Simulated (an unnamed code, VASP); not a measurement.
## ZrO2 in two plane-wave programs

Aim: how closely do two programs agree when they are given the same cell, functional and k mesh? The cell is a member of a volume series, scaled by 1.04 from a relaxed one, so a pressure remains.

Program: the unnamed code. Level of theory: plane waves, with VASP 6.6.1 beside it; zone-centre phonons at LDA. Results are calculated unless marked as measured.

## Step 1: The structure

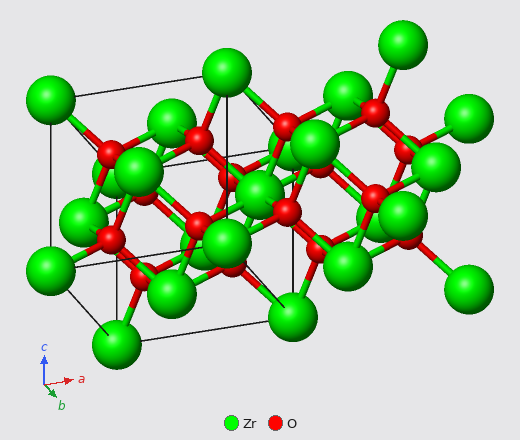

Start, viewed from a free direction; zirconium green, oxygen red. 2×1×1 cells are drawn. This picture shows the conventional cell, with its axes. Some periodic images of atoms are drawn too.

Structure file:

```cif
data_structure
_symmetry_space_group_name_H-M 'Fm-3m'
_symmetry_Int_Tables_number 225
_cell_length_a 5.0971
_cell_length_b 5.0971
_cell_length_c 5.0971
_cell_angle_alpha 90.000
_cell_angle_beta 90.000
_cell_angle_gamma 90.000
_cell_volume 132.43
loop_
_atom_site_label
_atom_site_type_symbol
_atom_site_symmetry_multiplicity
_atom_site_Wyckoff_symbol
_atom_site_fract_x
_atom_site_fract_y
_atom_site_fract_z
_atom_site_occupancy
Zr1 Zr 4 a 0.00000 0.00000 0.00000 1
O1 O 8 c 0.25000 0.75000 0.75000 1
```

## Step 2: unnamed code: zone-centre phonons, LDA

The unnamed code runs on its default PAW (the set named soft_2) files.

Second derivatives magnify differences that forces hide, and they need a tight electronic threshold.

input.yaml reads:

```yaml
crystal:
  lattice:
    - [0.0, 2.5485663917, 2.5485663917]
    - [2.5485663917, 0.0, 2.5485663917]
    - [2.5485663917, 2.5485663917, 0.0]
  atoms:
    - { symbol: Zr, position: [0.0, 0.0, 0.0] }
    - { symbol: O, position: [0.25, 0.25, 0.25] }
    - { symbol: O, position: [0.75, 0.75, 0.75] }
hamiltonian:
  xc: lda
  pseudopotentials: { kind: paw }
kpoints:
  mp_grid: { grid: [14, 14, 14] }
scf:
  occupations: { method: fixed }
phonons:
  method: dfpt
  qpoints: [[0, 0, 0]]
  dielectric: true
  rigid_motions: translations
```

Command:

```console
> dft run input.yaml --threads 4 --pin off --max-ram 9216MiB --backend cpu --events-out ev --progress --plain --runs-dir out
```

Numbers of over 12 decimals in the logs are rounded to 6 here.

What it wrote:

```text
Engine: dft, x86_64-unknown-linux-gnu
Pseudopotentials: kind: paw
Pseudopotential: Zr, paw, valence charge 12, recommended cutoff 420 eV (normal), Zr.paw
Pseudopotential: O, paw, valence charge 6, recommended cutoff 420 eV (normal), O.paw
Functional definition: SPW92
  exchange = slater_x
  correlation = pw_c
Crystal: 3 atoms, lattice volume = 33.107 Å³
Basis set: ecut = 420 eV, 645 PW (Γ), exchange–correlation on 50×50×50 points (8 copies of the dense FFT grid, shifted against one another)
Bands: 16, of which v1, the nominal top of the filled ones, is band 12 counted from 1 (11 counted from 0)
Symmetry: 48 space group operations
k-points: 428 of 2744 (irreducible under 4 space group operations, time reversal used)
Non-local potential: Zr, projectors of the file, l = 0: 3, l = 1: 2, l = 2: 2, l = 3: 2
Non-local potential: O, projectors of the file, l = 0: 2, l = 1: 2, l = 2: 1
PAW form: soft (Blöchl's): semilocal exchange-correlation on the pseudo side does not see the compensation charge
PAW frozen core: Zr, regenerated for the run's functional, and the local potential with it (the file was generated under x = pbe(κ = 0.804, μ = 0.219515), c = pbe(β = 0.066725))
PAW frozen core: O, regenerated for the run's functional, and the local potential with it (the file was generated under x = pbe(κ = 0.804, μ = 0.219515), c = pbe(β = 0.066725))
PAW one-centre angular grid: Zr, 590 points (default); XC on 64 Gauss nodes
PAW one-centre angular grid: O, 110 points (default); XC on 64 Gauss nodes
Initial density: superposition of atomic densities (neutral atoms: chi_scale 0, normalization atom), corrected by the library's trained network
Initial wavefunctions: pseudopotential atomic-orbital guess
Functional: x = slater, c = lda
SCF iter   1: F=—  HF=-5193.525412 eV  |F-HF|=—  |Δ(HF+E_count)|=         —  Δρ=1.68e-2  dr2=8.37e-2  ethr=1.77e-3  ⟨swp⟩=4.0  Hψ=29993  notcnv=0  defer=856
preconditioner: auto → none  [insulator: Δε(μ)=3.009 eV  Ē_g=17.003 eV  n_scr=14 (ndim 8)  ℏωp=30.3 eV  f_vac=0.022  ε∞_Penn≈4.2]
SCF iter   2: F=—  HF=-5193.517045 eV  |F-HF|=—  |Δ(HF+E_count)|=   8.37e-3  Δρ=1.33e-2  dr2=4.66e-2  ethr=3.49e-4  ⟨swp⟩=2.0  Hψ=14323  notcnv=0  defer=856
SCF iter   3: F=—  HF=-5193.504823 eV  |F-HF|=—  |Δ(HF+E_count)|=   1.22e-2  Δρ=2.43e-3  dr2=8.71e-4  ethr=1.94e-4  ⟨swp⟩=2.0  Hψ=10344  notcnv=0  defer=856
SCF iter   4: F=—  HF=-5193.504563 eV  |F-HF|=—  |Δ(HF+E_count)|=   2.60e-4  Δρ=3.45e-4  dr2=1.49e-5  ethr=3.63e-6  ⟨swp⟩=2.2  Hψ=11244  notcnv=0  defer=856
SCF iter   5: F=—  HF=-5193.504561 eV  |F-HF|=—  |Δ(HF+E_count)|=   1.45e-6  Δρ=2.50e-5  dr2=6.75e-8  ethr=6.21e-8  ⟨swp⟩=2.7  Hψ=10199  notcnv=0  defer=4
SCF iter   6: F=—  HF=-5193.504561 eV  |F-HF|=—  |Δ(HF+E_count)|=   4.71e-7  Δρ=5.43e-6  dr2=3.45e-9  ethr=2.81e-10  ⟨swp⟩=2.0  Hψ=11686  notcnv=0
SCF iter   7: F=-5193.504561 eV  HF=-5193.504561 eV  |F-HF|=2.55e-11  |Δ(HF+E_count)|=  2.00e-11  Δρ=4.42e-7  dr2=4.01e-11  ethr=1.00e-12  ⟨swp⟩=6.0  Hψ=42200  notcnv=0
SCF 1 converged in 7 iterations: F = -5193.504561 eV  dr2 = 4.01e-11
  greatest PAW one-centre occupation: 0.997 electrons in one spin orbital (limit 2), on the Zr atom at site 0 (counted from 0), in its partial waves of l = 0
NSCF: frozen V_eff on 2 k-points
DFPT response loops at Γ: preconditioner auto → none (the input reference at scf.mixing.eps_inf says where Resta's filter doesn't serve); β = 0.50; Broyden in place of MSR1
SCF converged after 7 iterations
Free energy (F): -5193.504561 eV
Harris-Foulkes:  -5193.504561 eV  (|F-HF|=2.55e-11)
Internal energy: -5193.504561 eV  (E = F + TS)
E sigma→0 (E₀):  -5193.504561 eV
Fermi energy:    11.716587 eV
--- Per-component energies (eV) ---
  E_band       = -69.202837
  E_kinetic    = 684.404360
  E_local      = -1146.362405  (includes V_loc(G=0)·N_el)
  E_nonlocal   = 179.114372
  E_hartree    = 374.387536
  E_xc         = -307.693167
  E_vxc        = -379.946880  (∫ρ·V_xc dr)
  E_paw        = -3141.998536  (= ΣΔE_a)
  E_vpaw       = -155.192527  (= ΣTr[D̂ρ^β])
  E_aug_tail   = 0.005125  (compensation charges beyond the density's cutoff)
  E_ewald      = -1835.926089
  E_core_change = 0.564244  (= ΣΔE_core)
  E_smearing   = -0.000000  (= −TS)
  E_closure    = -0.000000  (closes the sum)
  Σ components = -5193.504561   (vs F -5193.504561, Δ=0.00e0)
--- Band table (eV; the first three rows and the last of 428) ---
  k-point 0: bands = [... 8 lower, 6.4615, 11.1750, 11.1750, 11.1750, 14.9527, 14.9527, 18.0585, 21.0588]
  k-point 1: bands = [... 8 lower, 6.6059, 11.0435, 11.0715, 11.0715, 15.0613, 15.0613, 18.2422, 20.8489]
  k-point 2: bands = [... 8 lower, 7.0043, 10.7044, 10.8173, 10.8173, 15.3160, 15.3160, 18.6194, 20.4312]
  k-point 427: bands = [... 8 lower, 9.1681, 9.3565, 10.4200, 11.4030, 15.9862, 16.1764, 17.9762, 18.1087]
--- Phonons (Γ-DFPT): 2 representative perturbations + reference, on 428 of 2744 k-points (Σ response iterations 6) ---
  k mesh reduced under 4 symmetry operations, with k and −k counted as one. Each operation leaves every solved perturbation unchanged. A smaller set is not considered because the run solves the response to a homogeneous field
  ASR residual: 2.757e-4 → 0.000e0 eV/Å²; symmetrization residual: 1.134e-6 eV/Å²
  ASR residual per site (eV/Å²): 9.18e-5 2.76e-4 2.76e-4
  Γ frequencies (cm⁻¹): 0.00 0.00 0.00 216.29 216.29 216.29 544.60 544.60 544.60
  ε∞ (high-frequency dielectric tensor):
        5.853243    -0.000000     0.000000
        0.000000     5.853243     0.000000
        0.000000    -0.000000     5.853243
  ε⁰ (static dielectric tensor: ions relaxed, cell fixed):
       49.883569     0.000000     0.000000
        0.000000    49.883569     0.000000
        0.000000     0.000000    49.883569
  ε⁰ − ε∞ (ionic part):
       44.030326     0.000000     0.000000
        0.000000    44.030326     0.000000
        0.000000     0.000000    44.030326
  softest optical mode at Γ: 216.29 cm⁻¹; the repairs (sum rule, projections) moved no ω² at Γ by more than (2.20 cm⁻¹)²
  Born effective charges Z* (e; rows j = field, columns β = displacement):
    site 0:
         5.72966    0.00000    0.00000
        -0.00000    5.72966    0.00000
         0.00000    0.00000    5.72966
    site 1:
        -2.86483   -0.00000    0.00000
        -0.00000   -2.86483   -0.00000
         0.00000   -0.00000   -2.86483
    site 2:
        -2.86483    0.00000   -0.00000
         0.00000   -2.86483    0.00000
        -0.00000   -0.00000   -2.86483
  Z* charge neutrality: 5.174e-6 e pre-enforcement
  k-mesh period / interband length: 50.5 Å / 1.41 Å = 35.70 at k = (0.0000, 0.0000, 0.0000), direct gap 3.778 eV — 14 or more, which is no proof of convergence
  optical modes at Γ without the LO–TO term, one row a degenerate level:
      ω (cm⁻¹)  modes    IR ((D/Å)²/amu)
        216.29      3            95.9178
        544.60      3             0.0000
  optical modes at Γ + LO–TO along q̂ = [1.0000, 0.0000, 0.0000]:
      ω (cm⁻¹)  modes    IR ((D/Å)²/amu)
        216.29      2            63.9452
        544.60      3             0.0000
        631.41      1            31.9726
  optical modes at Γ + LO–TO along q̂ = [0.0000, 1.0000, 0.0000]:
      ω (cm⁻¹)  modes    IR ((D/Å)²/amu)
        216.29      2            63.9452
        544.60      3             0.0000
        631.41      1            31.9726
  optical modes at Γ + LO–TO along q̂ = [0.0000, 0.0000, 1.0000]:
      ω (cm⁻¹)  modes    IR ((D/Å)²/amu)
        216.29      2            63.9452
        544.60      3             0.0000
        631.41      1            31.9726
--- Phonons (arbitrary-q DFPT): 1 explicit q-point ---
  q = [0, 0, 0] (of the zone-centre solve; hermiticity 1.96e-7, symmetrization 1.84e-8): -0.00 -0.00 0.00 216.29 216.29 216.29 544.60 544.60 544.60
  sum rule: each row above includes the acoustic sum rule's correction from the zone centre's row sums; it moved no ω² by more than (2.16 cm⁻¹)²
```

Elapsed: 16 s, on 4 threads of Intel Xeon 6975P-C (Granite Rapids), shared host; peak memory 1.2 GiB.

In the SCF lines HF is the Harris–Foulkes energy and dr2 the Hartree energy of the density residual, in eV; the loop may stop once dr2 is under the threshold and the program's other checks hold. Hψ counts applications of the Hamiltonian.

(Continued in part 2 of 3.)

[Lines on the potential files, build, host, timing and source positions are cut from VASP's logs without a mark.]

[Logs are printed without paths, hosts, clocks, repeated set-up lines and the standing remarks that a program may print on its own settings, such as how far it seeks lower states.]

[Hosts, paths, dates, database ids (printed as entryN), source tags and the programs' standing remarks are cut or masked in the printed files.]
